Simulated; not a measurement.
## Single-point calculation, with input and output: LuNi4B

The run: single-point calculation of LuNi4B (P6/mmm, 12 atoms in the cell). Method and program: DFT, PBE, plane waves, PAW, no spin polarisation.

The structure derives from a Materials Project entry.

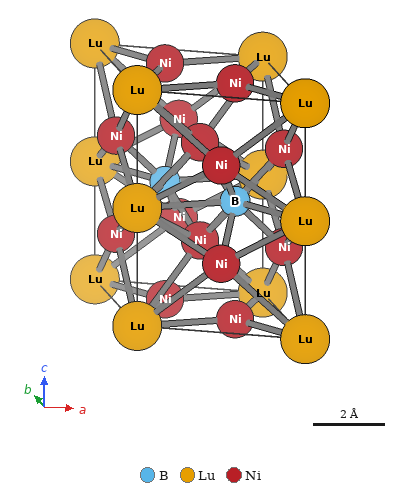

Fig. 1: The input geometry (ball-and-stick view of the cell of the calculation, seen slightly off an axis). An atom can appear more than once, as a periodic image.

### Input
```yaml
crystal:
  lattice:
    - [4.9370357252, 0.0, 0.0]
    - [-2.4685178626, 4.2755983574, 0.0]
    - [0.0, 0.0, 6.9371279557]
  atoms:
    - { symbol: B, position: [0.6666666667, 0.3333333333, 0.5] }
    - { symbol: B, position: [0.3333333333, 0.6666666667, 0.5] }
    - { symbol: Lu, position: [0.0, 0.0, 0.0] }
    - { symbol: Lu, position: [0.0, 0.0, 0.5] }
    - { symbol: Ni, position: [0.6666666667, 0.3333333333, 0.0] }
    - { symbol: Ni, position: [0.3333333333, 0.6666666667, 0.0] }
    - { symbol: Ni, position: [0.5, 0.5, 0.7081872966] }
    - { symbol: Ni, position: [0.5, 0.0, 0.7081872966] }
    - { symbol: Ni, position: [0.0, 0.5, 0.7081872966] }
    - { symbol: Ni, position: [0.5, 0.5, 0.2918127034] }
    - { symbol: Ni, position: [0.5, 0.0, 0.2918127034] }
    - { symbol: Ni, position: [0.0, 0.5, 0.2918127034] }
basis:
  ecutwfc: 420
kpoints:
  mp_grid: { grid: [9, 9, 6] }
hamiltonian:
  xc: pbe
scf:
  occupations: { method: gaussian, width: 0.05 }
  mixing: { algorithm: anderson, beta: 0.9 }
output:
  forces: true
  eigenvalues: true
  stress: true
```

Hardware: 8 threads of Intel Xeon (Granite Rapids), 32 GiB of memory available, shared host.

Launched with:
```bash
dft run input.yaml --threads 8 --pin off --max-ram 14336MiB --backend cpu --events-out ev --progress --plain --runs-dir out
```

### Log
```
Engine: dft, x86_64-unknown-linux-gnu
Pseudopotentials: kind: paw
Pseudopotential: B, paw, valence charge 3, recommended cutoff 420 eV (normal), B.paw
Pseudopotential: Lu, paw, valence charge 25, recommended cutoff 420 eV (normal), Lu.paw
Pseudopotential: Ni, paw, valence charge 18, recommended cutoff 420 eV (normal), Ni.paw
Functional definition: PBE
  parameter kappa = 0.804
  parameter beta = 0.06672455060314922
  exchange = pbe_x(kappa = kappa, mu = beta*pi^2/3)
  correlation = pbe_c(beta = beta)
Crystal: 12 atoms, lattice volume = 146.434 Å³
Basis set: ecut = 420 eV, 2885 PW (Γ), exchange–correlation on 72×72×96 points (8 copies of the dense FFT grid, shifted against one another)
Bands: 120, of which v1, the nominal top of the filled ones, is band 100 counted from 1 (99 counted from 0)
Symmetry: 24 space group operations
Space group: P6/mmm (ITA 191), of the structure as read, at distance tolerance 5.3e-5 Å
k-points: 48 of 486
Non-local potential: B, projectors of the file, l = 0: 2, l = 1: 2, l = 2: 1
Non-local potential: Lu, projectors of the file, l = 0: 3, l = 1: 2, l = 2: 2, l = 3: 3
Non-local potential: Ni, projectors of the file, l = 0: 3, l = 1: 2, l = 2: 3, l = 3: 1
PAW form: soft (Blöchl's): semilocal exchange-correlation on the pseudo side does not see the compensation charge
PAW one-centre angular grid: B, 110 points (default); XC on 64 Gauss nodes
PAW one-centre angular grid: Lu, 590 points (default); XC on 64 Gauss nodes
PAW one-centre angular grid: Ni, 590 points (default); XC on 64 Gauss nodes
Initial density: superposition of atomic densities (neutral atoms: chi_scale 0, normalization atom), corrected by the library's trained network
Initial wavefunctions: pseudopotential atomic-orbital guess
Functional: x = pbe(κ = 0.804, μ = 0.2195149727645171), c = pbe(β = 0.06672455060314922)
SCF iter   1: F=—  HF=-76500.378565 eV  |F-HF|=—  |Δ(HF+E_count)|=         —  Δρ=5.93e-3  dr2=3.42e-2  ethr=1.77e-3  ⟨swp⟩=5.0  Hψ=24376  notcnv=0  defer=5
preconditioner: auto → Kerker (q_TF=auto, 2.874 Å⁻¹)  [metal: Δε(μ)=0.031 eV  Ē_g=9.126 eV  σ=0.050 eV  W_gap=0.33  n_scr=54 (ndim 8)  ℏωp=35.3 eV  f_vac=0.000  D(μ)=5.55/eV (n_scr^D=40)]
SCF iter   2: F=—  HF=-76500.397899 eV  |F-HF|=—  |Δ(HF+E_count)|=   1.93e-2  Δρ=1.60e-2  dr2=2.59e-1  ethr=1.71e-5  ⟨swp⟩=3.0  Hψ=16434  notcnv=0  defer=562  κ⁻¹=1.0e0(r=1)
SCF iter   3: F=—  HF=-76500.372907 eV  |F-HF|=—  |Δ(HF+E_count)|=   2.50e-2  Δρ=5.68e-3  dr2=3.91e-2  ethr=1.71e-5  ⟨swp⟩=2.9  Hψ=10250  notcnv=0  defer=562  κ⁻¹=1.1e-1(r=2)
SCF iter   4: F=—  HF=-76500.371240 eV  |F-HF|=—  |Δ(HF+E_count)|=   1.67e-3  Δρ=2.46e-3  dr2=6.88e-3  ethr=1.71e-5  ⟨swp⟩=2.0  Hψ=9203  notcnv=0  defer=499  κ⁻¹=6.7e-3(r=3)
SCF iter   5: F=—  HF=-76500.370565 eV  |F-HF|=—  |Δ(HF+E_count)|=   6.75e-4  Δρ=9.63e-4  dr2=1.00e-3  ethr=3.44e-6  ⟨swp⟩=2.0  Hψ=10061  notcnv=0  defer=457  κ⁻¹=6.1e-4(r=4)
SCF iter   6: F=—  HF=-76500.370548 eV  |F-HF|=—  |Δ(HF+E_count)|=   1.70e-5  Δρ=4.21e-4  dr2=1.83e-4  ethr=5.01e-7  ⟨swp⟩=2.4  Hψ=8858  notcnv=0  defer=388  κ⁻¹=8.4e-5(r=5)
SCF iter   7: F=—  HF=-76500.370475 eV  |F-HF|=—  |Δ(HF+E_count)|=   7.26e-5  Δρ=1.48e-4  dr2=2.17e-5  ethr=9.14e-8  ⟨swp⟩=3.0  Hψ=9914  notcnv=0  defer=306  κ⁻¹=2.0e-5(r=6)
SCF iter   8: F=—  HF=-76500.370427 eV  |F-HF|=—  |Δ(HF+E_count)|=   4.79e-5  Δρ=2.33e-4  dr2=5.33e-5  ethr=1.09e-8  ⟨swp⟩=3.0  Hψ=11048  notcnv=0  defer=306  κ⁻¹=2.2e-6(r=7)
SCF iter   9: F=—  HF=-76500.370419 eV  |F-HF|=—  |Δ(HF+E_count)|=   8.32e-6  Δρ=5.18e-5  dr2=2.68e-6  ethr=1.09e-8  ⟨swp⟩=2.0  Hψ=9096  notcnv=0  defer=306  κ⁻¹=2.6e-7(r=7)
SCF iter  10: F=—  HF=-76500.370419 eV  |F-HF|=—  |Δ(HF+E_count)|=   2.81e-7  Δρ=2.02e-5  dr2=3.64e-7  ethr=1.34e-9  ⟨swp⟩=3.0  Hψ=10834  notcnv=0  defer=306  κ⁻¹=1.4e-6(r=7)
SCF iter  11: F=—  HF=-76500.370419 eV  |F-HF|=—  |Δ(HF+E_count)|=   1.24e-7  Δρ=1.94e-5  dr2=3.56e-7  ethr=1.82e-10  ⟨swp⟩=3.0  Hψ=8417  notcnv=0  defer=306  κ⁻¹=3.7e-6(r=7)
SCF iter  12: F=—  HF=-76500.370419 eV  |F-HF|=—  |Δ(HF+E_count)|=   1.53e-7  Δρ=7.64e-6  dr2=5.51e-8  ethr=5.00e-11  ⟨swp⟩=10.1  Hψ=35422  notcnv=0  κ⁻¹=9.1e-7(r=7)
SCF iter  13: F=-76500.370419 eV  HF=-76500.370419 eV  |F-HF|=1.02e-8  |Δ(HF+E_count)|=   3.17e-8  Δρ=2.77e-6  dr2=9.63e-9  ethr=2.75e-11  ⟨swp⟩=5.8  Hψ=23716  notcnv=0
SCF 1 converged in 13 iterations: F = -76500.370419 eV  dr2 = 9.63e-9
  greatest PAW one-centre occupation: 1.001 electrons in one spin orbital (limit 2), on the Ni atom at site 5 (counted from 0), in its partial waves of l = 1
```

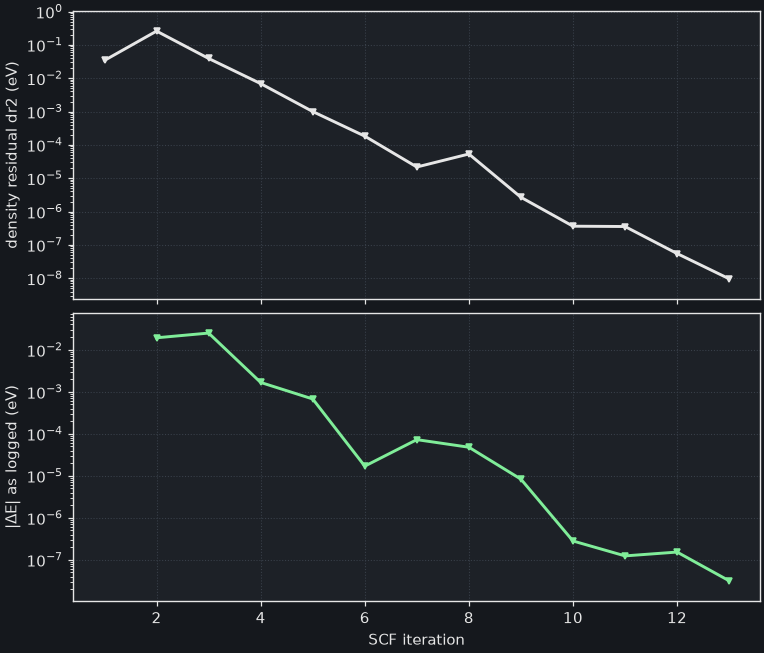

Fig. 2: Convergence of the self-consistent field: density residual dr2 and size of the energy change against the SCF iteration. The residual falls unevenly and jumps up by a factor of two or more 2 times on the way down.

```
SCF converged after 13 iterations
Stability not checked: this state was not tested for a lower state beside it, because the mixer in use, unlike msr1, does not test its closes by its own steps (another_mixer; see scf.mixing.algorithm and scf.lower_state_search)
Free energy (F): -76500.370419 eV
Harris-Foulkes:  -76500.370419 eV  (|F-HF|=1.02e-8)
Internal energy: -76500.363420 eV  (E = F + TS)
E sigma→0 (E₀):  -76500.366919 eV
Entropy (-TS):   -0.006999 eV (-0.583 meV/atom)
Fermi energy:    17.349905 eV
--- Per-component energies (eV) ---
  E_band       = -2150.327951
  E_kinetic    = 3204.913893
  E_local      = -41633.293554  (includes V_loc(G=0)·N_el)
  E_nonlocal   = 6251.826639
  E_hartree    = 17501.336914
  E_xc         = -1185.574714
  E_vxc        = -1476.432997  (∫ρ·V_xc dr)
  E_paw        = -27941.211838  (= ΣΔE_a)
  E_vpaw       = -3500.018379  (= ΣTr[D̂ρ^β])
  E_aug_tail   = 0.004101  (compensation charges beyond the density's cutoff)
  E_ewald      = -32698.364860
  E_smearing   = -0.006999  (= −TS)
  E_closure    = 0.000000  (closes the sum)
  Σ components = -76500.370419   (vs F -76500.370419, Δ=0.00e0)
--- Forces (eV/Å), atoms counted from 1 ---
  atom   1  B      0.00000000    -0.00000000     0.00000000
  atom   2  B      0.00000000     0.00000000     0.00000000
  atom   3  Lu    -0.00000000     0.00000000     0.00000000
  atom   4  Lu    -0.00000000     0.00000000     0.00000000
  atom   5  Ni     0.00000000    -0.00000000     0.00000000
  atom   6  Ni     0.00000000     0.00000000     0.00000000
  atom   7  Ni     0.00000000     0.00000000    -0.00056679
  atom   8  Ni     0.00000000     0.00000000    -0.00056679
  atom   9  Ni     0.00000000     0.00000000    -0.00056679
  atom  10  Ni     0.00000000     0.00000000     0.00056679
  atom  11  Ni     0.00000000     0.00000000     0.00056679
  atom  12  Ni    -0.00000000     0.00000000     0.00056679
  max |Σ_I F_I| component: 2.78e-17 eV/Å
--- Stress (GPa, compression-positive) ---
       -0.002463       0.000000       0.000000
       -0.000000      -0.002463       0.000000
        0.000000       0.000000       0.022847
  P = ⅓ Tr σ = 0.0060 GPa (0.060 kbar)
--- Band table (eV; the first three rows and the last of 48) ---
  k-point 0: bands = ["-86.0626", "-86.0617", "-86.0434", "-86.0434", "-86.0426", "-86.0426", "-85.3593", "-85.3570", "-46.6339", "-46.6312", "-46.5244", "-46.5189", "-46.5065", "-46.5065", "-46.4931", "-46.4931", "-46.4924", "-46.4924", "-46.4907", "-46.4907", "-46.3118", "-46.3118", "-46.3108", "-46.3108", "-46.2618", "-46.2610", "-45.8757", "-45.8756", "-45.7095", "-45.7095", "-45.6940", "-45.6940", "-38.4269", "-38.3783", "-9.3229", "-9.1239", "-9.1239", "-9.0778", "-9.0778", "-9.0570", "6.6617", "10.2560", "10.5445", "11.1484", "11.9129", "11.9129", "12.7582", "12.7582", "12.7727", "12.7761", "12.7761", "12.8169", "12.8247", "12.8247", "12.8260", "12.8272", "12.8272", "12.8461", "12.8539", "12.9203", "13.0587", "13.1042", "13.5004", "13.6960", "13.6960", "14.0630", "14.0724", "14.0724", "14.1586", "14.3576", "14.3576", "14.4850", "14.4850", "15.0553", "15.0553", "15.3657", "15.3657", "15.4711", "15.6635", "15.6635", "15.7991", "15.8476", "15.8476", "15.9535", "16.0062", "16.0062", "16.1608", "16.1725", "16.1725", "16.2097", "16.2097", "16.2987", "16.3588", "16.3588", "16.9324", "16.9324", "17.0333", "17.0333", "17.0703", "17.0775", "17.4722", "17.7758", "17.7758", "18.1135", "18.1135", "18.4733", "18.4733", "18.8527", "18.9837", "22.3018", "22.3018", "22.6833", "23.4507", "23.4507", "23.9230", "23.9247", "23.9247", "24.5142", "24.5142", "24.6340"]
  k-point 1: bands = ["-86.0626", "-86.0618", "-86.0434", "-86.0434", "-86.0426", "-86.0426", "-85.3593", "-85.3570", "-46.6342", "-46.6308", "-46.5269", "-46.5163", "-46.5061", "-46.5061", "-46.4935", "-46.4935", "-46.4923", "-46.4923", "-46.4908", "-46.4908", "-46.3118", "-46.3118", "-46.3108", "-46.3108", "-46.2618", "-46.2610", "-45.8757", "-45.8756", "-45.7094", "-45.7094", "-45.6940", "-45.6940", "-38.4268", "-38.3784", "-9.3058", "-9.1230", "-9.1230", "-9.0788", "-9.0788", "-9.0750", "6.6925", "10.1575", "10.2578", "11.5625", "11.9138", "11.9138", "12.7666", "12.7666", "12.7715", "12.7781", "12.7781", "12.8096", "12.8214", "12.8214", "12.8242", "12.8261", "12.8261", "12.8466", "12.8534", "12.9206", "13.0208", "13.1487", "13.4752", "13.6709", "13.6709", "14.0787", "14.0852", "14.0852", "14.2706", "14.3782", "14.3782", "14.5465", "14.5465", "15.0240", "15.0240", "15.4031", "15.4031", "15.5433", "15.5980", "15.5980", "15.8009", "15.8009", "15.8037", "15.9563", "16.0126", "16.0126", "16.1361", "16.1577", "16.1665", "16.1665", "16.2241", "16.2241", "16.2717", "16.2717", "16.7168", "16.7168", "17.0703", "17.0775", "17.3431", "17.3431", "17.5582", "17.8077", "17.8077", "18.1602", "18.1602", "18.3577", "18.4424", "18.4424", "19.3154", "22.0647", "22.0647", "22.8575", "23.0548", "23.6842", "23.6842", "24.0699", "24.0699", "24.0875", "24.5155", "24.5155"]
  k-point 2: bands = ["-86.0625", "-86.0618", "-86.0434", "-86.0434", "-86.0426", "-86.0426", "-85.3593", "-85.3570", "-46.6348", "-46.6303", "-46.5299", "-46.5133", "-46.5052", "-46.5052", "-46.4944", "-46.4944", "-46.4921", "-46.4921", "-46.4911", "-46.4911", "-46.3118", "-46.3118", "-46.3109", "-46.3109", "-46.2618", "-46.2610", "-45.8757", "-45.8757", "-45.7094", "-45.7094", "-45.6940", "-45.6940", "-38.4265", "-38.3787", "-9.2590", "-9.1236", "-9.1209", "-9.1209", "-9.0809", "-9.0809", "6.7586", "9.7308", "10.2615", "11.9155", "11.9155", "12.0450", "12.7702", "12.7832", "12.7832", "12.7849", "12.7849", "12.7892", "12.8135", "12.8135", "12.8213", "12.8227", "12.8227", "12.8480", "12.8520", "12.9216", "12.9636", "13.2288", "13.4230", "13.6276", "13.6276", "14.1118", "14.1129", "14.1129", "14.4332", "14.4332", "14.5202", "14.6688", "14.6688", "14.9429", "14.9429", "15.4675", "15.4675", "15.5205", "15.5205", "15.7171", "15.7171", "15.7889", "15.8108", "15.8133", "15.9622", "16.0203", "16.0203", "16.0367", "16.0367", "16.1477", "16.1477", "16.1512", "16.2747", "16.2747", "16.5918", "16.5918", "17.0704", "17.0774", "17.6148", "17.6782", "17.6782", "17.6907", "17.9211", "17.9211", "18.1989", "18.1989", "18.3562", "18.3562", "19.7944", "21.7381", "21.7381", "21.7814", "23.3558", "23.9845", "23.9845", "24.0729", "24.4613", "24.4613", "24.5419", "24.5419"]
  k-point 47: bands = ["-86.0529", "-86.0529", "-86.0523", "-86.0523", "-86.0434", "-86.0426", "-85.3581", "-85.3581", "-46.5602", "-46.5602", "-46.5572", "-46.5572", "-46.5178", "-46.5178", "-46.5047", "-46.5035", "-46.5035", "-46.4949", "-46.4809", "-46.4802", "-46.3233", "-46.3222", "-46.2907", "-46.2907", "-46.2898", "-46.2898", "-45.8754", "-45.8754", "-45.7110", "-45.7017", "-45.7017", "-45.6924", "-38.4261", "-38.3784", "-9.2053", "-9.1727", "-9.1315", "-9.1315", "-9.0881", "-9.0881", "8.4926", "8.4926", "11.2340", "11.5833", "11.5833", "12.7665", "12.7735", "12.7735", "12.7941", "12.7967", "12.7968", "12.7968", "12.8012", "12.8012", "12.8168", "12.8279", "12.8279", "12.8310", "12.8527", "13.1382", "13.1382", "13.3078", "13.3078", "13.4776", "14.1404", "14.1691", "14.2247", "14.2247", "14.4527", "14.4527", "14.5585", "14.5585", "14.5640", "14.5640", "14.6315", "14.6852", "14.8317", "14.9852", "14.9852", "14.9940", "15.3469", "15.3469", "15.3886", "15.3886", "15.4783", "15.7908", "15.8451", "15.8451", "16.1702", "16.2138", "16.2138", "16.2438", "16.2915", "16.2915", "16.5540", "16.6572", "16.7078", "16.7078", "16.7584", "16.7736", "18.4523", "18.4523", "18.9480", "18.9480", "18.9861", "19.1967", "19.2840", "19.2840", "20.4621", "20.4621", "22.0651", "22.1193", "22.1193", "22.5990", "22.5990", "22.8720", "23.3162", "23.3162", "23.7639", "25.2145"]
```

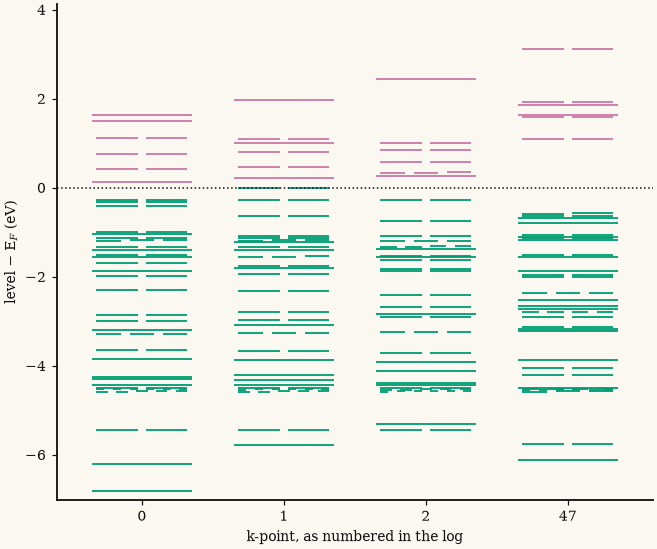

Fig. 3: Kohn–Sham levels near the Fermi level (dotted) at the few k-points that the log prints; levels within 0.02 eV of each other stand side by side. The system is metallic on the full mesh.

### Key numbers

- outcome: converged
- space group (tolerance 0.01 Å): P6/mmm (191)
- electrons treated: 200
- free energy: −76500.3704 eV
- Fermi energy: 17.350 eV
- gap on the k-point mesh: none (metallic)
- pressure: 0.01 GPa
- largest force (length of the vector): 0.001 eV/Å
- wall time: 6.1 s (CPU time 44 s)
- peak memory: 1.4 GiB

### Remarks

Settings chosen away from the usual ones: scf.mixing.algorithm set to anderson; scf.mixing.beta set to 0.9. The run has no spin polarisation, so a magnetic state may lie lower.
